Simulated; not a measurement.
Input

```
crystal:
  lattice:
    - [0.0, 2.8668088741, 2.8668088741]
    - [2.8668088741, 0.0, 2.8668088741]
    - [2.8668088741, 2.8668088741, 0.0]
  atoms:
    - { symbol: Ca, position: [0.0, 0.0, 0.0] }
hamiltonian:
  xc: hse06
  pseudopotentials: { kind: paw }
kpoints:
  mp_grid: { grid: [4, 4, 4] }
  band_path:
    path:
      - [[0.0, 0.0, 0.0], [0.5, 0.0, 0.5], [0.5, 0.25, 0.75], [0.375, 0.375, 0.75], [0.0, 0.0, 0.0], [0.5, 0.5, 0.5], [0.625, 0.25, 0.625], [0.5, 0.25, 0.75], [0.5, 0.5, 0.5], [0.375, 0.375, 0.75]]
      - [[0.625, 0.25, 0.625], [0.5, 0.0, 0.5]]
    npoints: 4
scf:
  occupations: { method: methfessel_paxton, width: 0.1 }
  n_extra_bands: 6
output:
  forces: true
  stress: true
  eigenvalues: true
  fatbands: false
  write_density: true
  write_potential: true
  elf: true
  volumetric_format: npy
```

Command:

```sh
dft run input.yaml --threads 2 --pin off --max-ram 5632MiB --backend cpu --events-out ev --progress --plain --runs-dir out
```

Below, planes, directions and counts refer to the conventional cell (a = 5.73 Å, b = 5.73 Å, c = 5.73 Å, α = 90.00°, β = 90.00°, γ = 90.00°).

Space group Fm-3m.

Method: Kohn-Sham DFT of a periodic cell, HSE06, built-in PAW.

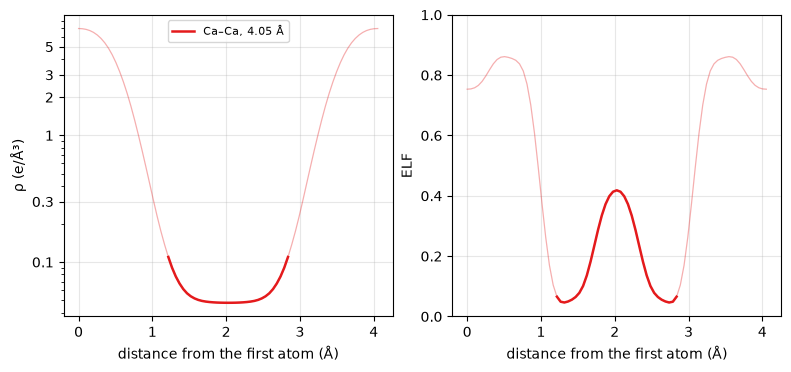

Ca. Valence pseudo-density and electron localisation function along straight lines between neighbouring atoms. Thin, pale parts lie inside the atomic spheres.

Core electrons are frozen (PAW), and the valence fields are smoothed inside the atomic spheres.

Q: What can be read from the curves?

A: Ca–Ca (4.05 Å): ρ at the midpoint is about 0.05 e/Å³; the ELF is about 0.40 at the midpoint (no shared electron pair shows on this line).

Run time: the HSE06 band structure behind this took 32 s of wall time on 2 threads of Intel Xeon Platinum 8375C (Ice Lake), with a peak memory of 0.52 GiB. The host was shared, so the time is rough. The program was a development build.
